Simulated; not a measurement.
**AlGe+ (quintet): one geometry, many settings**

Aim: run AlGe+ (quintet) at one geometry under a spread of methods and options, and see what each costs and gives.

The runs use an electronic-structure code, Gaussian basis; the settings change from run to run.

14 further runs of the same task are left out: 1 for a mislabelled method, 7 that didn't finish, 6 set aside as unsound or not needed.

**1. What is computed**

The geometry is a PBE0/def2-TZVP stationary point (not a proven minimum) of the parent state, kept for this charge and spin. No spin-orbit coupling is included. The filled d shell of Ge may be among the frozen orbitals whatever the setting's name suggests; the logs give the count.

2 atoms, charge 1, spin multiplicity 5.

Atoms are counted from 1 here; the program's logs count them from 0.

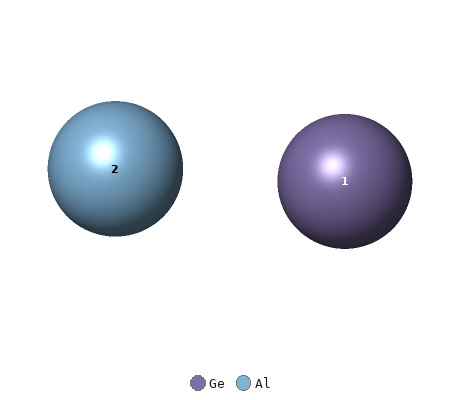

The geometry (germanium purple, aluminium light blue); atoms are numbered from 1 in the order of the file.

**2. MP2 on UHF/cc-pVDZ**

File in.yaml:

```yaml
crystal:
  periodic: [false, false, false]
  atoms:
    - {symbol: Ge, position_ang: [0.000000, 0.000000, 0.000000]}
    - {symbol: Al, position_ang: [0.000000, 0.000000, 2.466944]}
basis:
  gaussian: {orbitals: cc-pVDZ}
total_charge: 1
magnetization: {spin_polarized: true, initial_magnetization: 4}
correlation: {method: mp2, electrons: outside_noble_gas}
```

Launch:

```sh
$ dft run in.yaml --threads 1 --pin off --events-out ev --progress --plain --max-ram 2393MiB
```

Standard output:

```text
Functional definition: HF
  name "HF"
  cite "Fock, Z. Phys. 61, 126 (1930) doi:10.1007/BF01340294"
  parent pbe
  exchange = exact_x
  correlation = 0
511 factors; integrals over basis functions are off by at most 6.5e-4 eV
mean field evaluation 1: about -63045.3765 eV, gradient 8.4e0 eV
mean field evaluation 2: about -63045.4278 eV, gradient 8.4e0 eV
mean field evaluation 4: about -63046.3793 eV, gradient 1.2e0 eV
mean field evaluation 8: about -63046.4251 eV, gradient 1.1e-3 eV
mean field evaluation 16: about -63046.3746 eV, gradient 6.4e-1 eV
mean field evaluation 32: about -63046.3954 eV, gradient 6.2e-1 eV
mean field -63046.42518147 eV, -2316.9133910172 hartree, gradient 4.1e-6 eV, S^2 6.002939; 6 other end points of the search recorded, 0 dependent functions left out
19 core orbitals not correlated: weight in the atoms' cores, before any rotation towards them, 1.000 or more for the frozen orbitals, at most 0.000 for the correlated occupied ones
reference -63046.42518147 eV, -2316.9133910172 hartree; 5, 1 occupied and 21, 25 virtual orbitals, 511 factors
second order -1.77006399 eV of doubles, -0.00000000 eV of singles
Total energy: -63048.19524546 eV, -2316.9784396690 hartree
```

It took 1.2 s on 1 thread of Arm Neoverse V1, shared host.

From the report: ⟨S²⟩ of the determinant 6.003 (pure quintet: 6.00).

**3. BCCD on ROHF/6-31G***

File in.yaml:

```yaml
crystal:
  periodic: [false, false, false]
  atoms:
    - {symbol: Ge, position_ang: [0.000000, 0.000000, 0.000000]}
    - {symbol: Al, position_ang: [0.000000, 0.000000, 2.466944]}
basis:
  gaussian: {orbitals: "6-31G*"}
total_charge: 1
magnetization: {spin_polarized: false, initial_magnetization: 4}
correlation: {method: bccd, electrons: outside_noble_gas}
```

Same command.

Standard output, cut to the lines that bear on the results:

```text
Functional definition: HF
  name "HF"
  cite "Fock, Z. Phys. 61, 126 (1930) doi:10.1007/BF01340294"
  parent pbe
[...]
475 factors; integrals over basis functions are off by at most 1.2e-3 eV
[...]
mean field -63039.05509878 eV, -2316.6425454740 hartree, gradient 3.4e-6 eV, S^2 6.000000; 9 other end points of the search recorded, 0 dependent functions left out
[...]
determinant -63039.05509878 eV, -2316.6425454740 hartree, with singles and doubles -63041.31105862 eV, -2316.7254504689 hartree
determinant -63037.20632862 eV, -2316.5746044239 hartree, with singles and doubles -63039.01843574 eV, -2316.6411981319 hartree
determinant -63036.41878692 eV, -2316.5456628001 hartree, with singles and doubles -63038.60198944 eV, -2316.6258940128 hartree
determinant -63036.18135609 eV, -2316.5369373780 hartree, with singles and doubles -63038.68545473 eV, -2316.6289613055 hartree
19 core orbitals not correlated: weight in the atoms' cores, before any rotation towards them, 1.000 or more for the frozen orbitals, at most 0.000 for the correlated occupied ones
reference -63039.05509878 eV, -2316.6425454740 hartree; 5, 1 occupied and 30, 34 virtual orbitals, 475 factors
second order -1.76681343 eV of doubles, -0.01000007 eV of singles
cycle   1  -2.25716056 eV  change   -6.3e-2 eV  update   2.3e-2
[...]
cycle  10  -2.26375804 eV  change    1.3e-7 eV  update   7.1e-6
Total energy: -63041.31885682 eV, -2316.7257370473 hartree
```

Run time: 4.2 s. Hardware: 1 thread of Arm Neoverse V1, shared host.

From the report: correlation -2.2638 eV; largest double amplitude 0.08.

**4. CASSCF(6,8)/STO-3G**

File in.yaml:

```yaml
crystal:
  periodic: [false, false, false]
  atoms:
    - {symbol: Ge, position_ang: [0.000000, 0.000000, 0.000000]}
    - {symbol: Al, position_ang: [0.000000, 0.000000, 2.466944]}
basis:
  gaussian: {orbitals: STO-3G}
total_charge: 1
magnetization: {spin_polarized: false, initial_magnetization: 4}
correlation: {active_space: {window: {electrons: 6, orbitals: 8}, states: [{multiplicity: 5, weights: [1, 0.5, 0.5, 1]}, {multiplicity: 7, weights: [1]}], root: 3}}
accuracy: high
scf: {lower_state_search: light}
output: {forces: true}
```

Same command.

Standard output, cut to the lines that bear on the results:

```text
Functional definition: HF
  name "HF"
  cite "Fock, Z. Phys. 61, 126 (1930) doi:10.1007/BF01340294"
  parent pbe
[...]
364 factors; integrals over basis functions are off by at most 7.2e-9 eV
[...]
mean field -62327.18975439 eV, -2290.4819765874 hartree, gradient 2.6e-8 eV, S^2 6.000000; 9 other end points of the search recorded, 0 dependent functions left out
reference -62327.18975439 eV, -2290.4819765874 hartree; 24, 20 occupied and 3, 7 virtual orbitals, 364 factors
state -62328.27827660 eV, -2290.5219790408 hartree
state -62325.13246073 eV, -2290.4063724398 hartree
state -62324.72633363 eV, -2290.3914475440 hartree
state -62324.72632597 eV, -2290.3914472626 hartree
state -62320.14921613 eV, -2290.2232415784 hartree
an earlier search ended where averaged states of different weights were degenerate, so these states were given the mean of their weights and the orbitals were optimised with it
[...]
Total energy: -62324.72632597 eV, -2290.3914472626 hartree
Atom 0 at     0.000000     0.000000     0.000000 Å, force    -0.000000     0.000000    -1.284148 eV/Å
Atom 1 at     0.000000     0.000000     2.466944 Å, force     0.000000    -0.000000     1.284148 eV/Å
Dipole moment:    -0.000000     0.000000     0.444815 e Å
```

Run time: 2.4 s. Hardware: 1 thread of Arm Neoverse V1, shared host.

From the report: 448 determinants; active occupations (of the averaged states) 1.63, 1.08, 0.99, 0.78, 0.77, 0.49, 0.24, 0.02.

**5. CCSD on UHF/def2-SVP**

File in.yaml:

```yaml
crystal:
  periodic: [false, false, false]
  atoms:
    - {symbol: Ge, position_ang: [0.000000, 0.000000, 0.000000]}
    - {symbol: Al, position_ang: [0.000000, 0.000000, 2.466944]}
basis:
  gaussian: {orbitals: def2-SVP, fitting: {mean_field: def2-universal-jkfit}}
total_charge: 1
magnetization: {spin_polarized: true, initial_magnetization: 4}
correlation: {method: ccsd, electrons: outside_noble_gas}
output: {forces: true}
```

Launched as before.

Standard output, cut to the lines that bear on the results:

```text
Functional definition: HF
  name "HF"
  cite "Fock, Z. Phys. 61, 126 (1930) doi:10.1007/BF01340294"
  parent pbe
[...]
394 factors; integrals over basis functions are off by at most 1.3e-2 eV
[...]
mean field -63037.85187463 eV, -2316.5983278020 hartree, gradient 2.2e-6 eV, S^2 6.002613; 7 other end points of the search recorded, 0 dependent functions left out
determinant -63037.85187463 eV, -2316.5983278020 hartree, with singles and doubles -63040.11600422 eV, -2316.6815330299 hartree
determinant -63036.00236318 eV, -2316.5303595100 hartree, with singles and doubles -63037.76541476 eV, -2316.5951504602 hartree
determinant -63035.43658246 eV, -2316.5095674518 hartree, with singles and doubles -63037.37064015 eV, -2316.5806427609 hartree
determinant -63034.96631566 eV, -2316.4922854657 hartree, with singles and doubles -63037.45372276 eV, -2316.5836959906 hartree
19 core orbitals not correlated: weight in the atoms' cores, before any rotation towards them, 1.000 or more for the frozen orbitals, at most 0.000 for the correlated occupied ones
reference -63037.85187463 eV, -2316.5983278020 hartree; 5, 1 occupied and 26, 30 virtual orbitals, 394 factors
second order -1.76829994 eV of doubles, -0.00000000 eV of singles
cycle   1  -2.26437576 eV  change   -2.5e-4 eV  update   1.5e-3
[...]
cycle  10  -2.26480783 eV  change   -2.5e-8 eV  update   1.5e-7
[...]
Total energy: -63040.11668246 eV, -2316.6815579547 hartree
Atom 0 at     0.000000     0.000000     0.000000 Å, force    -0.000000    -0.000000     1.159347 eV/Å
Atom 1 at     0.000000     0.000000     2.466944 Å, force     0.000000     0.000000    -1.159347 eV/Å
Dipole moment:     0.000000     0.000000     0.951675 e Å
```

Wall time 3.8 s (1 thread of Arm Neoverse V1, shared host).

From the report: ⟨S²⟩ of the determinant 6.003 (pure quintet: 6.00); correlation -2.2648 eV; T1 0.042; largest double amplitude 0.08.

**6. BCCD on ROHF/def2-mTZVP**

File in.yaml:

```yaml
crystal:
  periodic: [false, false, false]
  atoms:
    - {symbol: Ge, position_ang: [0.000000, 0.000000, 0.000000]}
    - {symbol: Al, position_ang: [0.000000, 0.000000, 2.466944]}
basis:
  gaussian: {orbitals: def2-mTZVP}
total_charge: 1
magnetization: {spin_polarized: false, initial_magnetization: 4}
correlation: {method: bccd, electrons: outside_noble_gas}
accuracy: high
output: {forces: true}
```

Same command.

Standard output, cut to the lines that bear on the results:

```text
Functional definition: HF
  name "HF"
  cite "Fock, Z. Phys. 61, 126 (1930) doi:10.1007/BF01340294"
  parent pbe
[...]
897 factors; integrals over basis functions are off by at most 4.6e-9 eV
[...]
mean field -63047.06893852 eV, -2316.9370486524 hartree, gradient 2.3e-8 eV, S^2 6.000000; 7 other end points of the search recorded, 0 dependent functions left out
[...]
determinant -63047.06893852 eV, -2316.9370486524 hartree, with singles and doubles -63049.28695959 eV, -2317.0185594232 hartree
determinant -63045.20378891 eV, -2316.8685056686 hartree, with singles and doubles -63047.00352267 eV, -2316.9346446644 hartree
determinant -63044.41392275 eV, -2316.8394786226 hartree, with singles and doubles -63046.58811970 eV, -2316.9193788867 hartree
determinant -63044.18371686 eV, -2316.8310187119 hartree, with singles and doubles -63046.67877238 eV, -2316.9227103113 hartree
19 core orbitals not correlated: weight in the atoms' cores, before any rotation towards them, 1.000 or more for the frozen orbitals, at most 0.000 for the correlated occupied ones
reference -63047.06893852 eV, -2316.9370486524 hartree; 5, 1 occupied and 34, 38 virtual orbitals, 897 factors
second order -1.75988775 eV of doubles, -0.00965726 eV of singles
cycle   1  -2.22229398 eV  change   -1.2e-1 eV  update   2.5e-2
[...]
cycle  25  -2.23647727 eV  change  -1.1e-10 eV  update  5.3e-10
[...]
Total energy: -63049.30541579 eV, -2317.0192376761 hartree
Atom 0 at     0.000000     0.000000     0.000000 Å, force     0.000000     0.000000     1.194947 eV/Å
Atom 1 at     0.000000     0.000000     2.466944 Å, force    -0.000000    -0.000000    -1.194947 eV/Å
Dipole moment:     0.000000    -0.000000     0.959660 e Å
```

Run time: 14 s. Hardware: 1 thread of Arm Neoverse V1, shared host; peak memory 0.25 GiB.

From the report: correlation -2.2365 eV; largest double amplitude 0.08.

**7. CCSDT(Q)/B on ROHF/STO-3G**

File in.yaml:

```yaml
crystal:
  periodic: [false, false, false]
  atoms:
    - {symbol: Ge, position_ang: [0.000000, 0.000000, 0.000000]}
    - {symbol: Al, position_ang: [0.000000, 0.000000, 2.466944]}
basis:
  gaussian: {orbitals: STO-3G}
total_charge: 1
magnetization: {spin_polarized: false, initial_magnetization: 4}
correlation: {method: ccsdt_q_b, electrons: all}
scf: {omitted_lower_state_checks: [cluster_reference]}
```

Same command.

Standard output, cut to the lines that bear on the results:

```text
Functional definition: HF
  name "HF"
  cite "Fock, Z. Phys. 61, 126 (1930) doi:10.1007/BF01340294"
  parent pbe
[...]
350 factors; integrals over basis functions are off by at most 3.5e-8 eV
[...]
mean field -62327.18975434 eV, -2290.4819765856 hartree, gradient 2.0e-6 eV, S^2 6.000000; 9 other end points of the search recorded, 0 dependent functions left out
reference -62327.18975434 eV, -2290.4819765856 hartree; 24, 20 occupied and 3, 7 virtual orbitals, 350 factors
second order -0.76767456 eV of doubles, -0.05342640 eV of singles
cycle   1  -1.02144940 eV  change   -2.0e-1 eV  update   7.3e-2
[...]
cycle  24  -1.32043051 eV  change   -2.8e-8 eV  update   2.2e-6
perturbative correction 0.00008172 eV, 0.0000030030 hartree
Total energy: -62328.51010314 eV, -2290.5304985087 hartree
Checks for a lower state left out: cluster_reference
```

Run time: 32 s. Hardware: 1 thread of Arm Neoverse V1, shared host; peak memory 0.99 GiB.

From the report: correlation -1.3203 eV; T1 0.017; largest double amplitude 0.11.

**8. The runs in one table**

```csv
level,correlated,functions,energy (eV),time
MP2 on UHF/cc-pVDZ,outside noble gas,45,-63048.1952,1.2 s
BCCD on ROHF/6-31G*,outside noble gas,54,-63041.3189,4.2 s
"CASSCF(6,8)/STO-3G (excited root 3 of an average)",,27,-62324.7263,2.4 s
CCSD on UHF/def2-SVP,outside noble gas,50,-63040.1167,3.8 s
BCCD on ROHF/def2-mTZVP,outside noble gas,58,-63049.3054,14 s
CCSDT(Q)/B on ROHF/STO-3G,all,27,-62328.5101,32 s
```

**9. What came out**

```
quantity                            value
    runs                                6
quickest        MP2 on UHF/cc-pVDZ, 1.2 s
 slowest  CCSDT(Q)/B on ROHF/STO-3G, 32 s
```

**Reading.** Total energies in different bases, with other cores or another treatment of relativity can't be set against each other. CCSDT(Q)/B on ROHF/STO-3G took 27 times as long as MP2 on UHF/cc-pVDZ; the jobs differ in more than the method.
